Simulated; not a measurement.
# How the atoms sit in Ca₂Ge

Ca₂Ge, cubic, space group Fm3̄m (No. 225), a = 7.115 Å. Cell and atoms were relaxed with PBEsol.

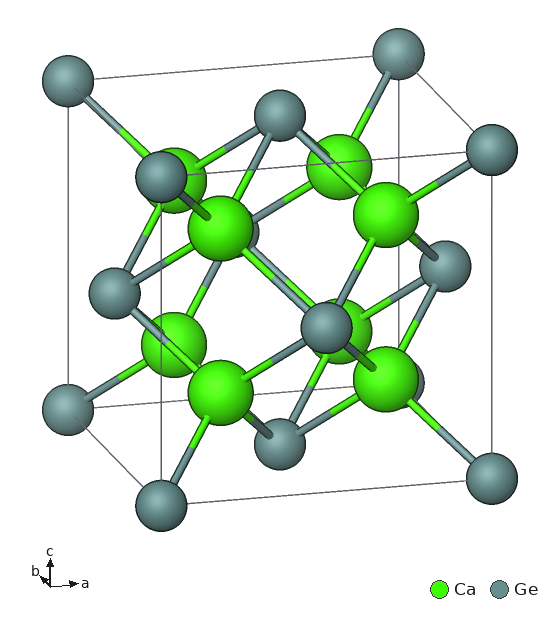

An atom on a face belongs half to this cell, one on an edge a quarter and one at a corner an eighth, since the neighbouring cells share it. That gives:

```
element        place  drawn  share of each  atoms
     Ca       inside      8              1      8
     Ge  at a corner      8            1/8      1
     Ge    on a face      6            1/2      3
```

So the cell holds 8 Ca and 4 Ge, which is four formula units of Ca₂Ge.

Its volume is 360.16 Å³ and the atoms in it weigh 611.14 u, so the density is 611.14 × 1.6605 / 360.16 = 2.82 g/cm³.

Whether Ca₂Ge takes this structure at room conditions isn't tested here.

Measured cost: 2.8 s on 4 threads of Intel Xeon Platinum 8488C (Sapphire Rapids), shared host (cell relaxation, PBEsol, Ca2Ge, 3 atoms, k-mesh 7×7×7, cutoff 420 eV).
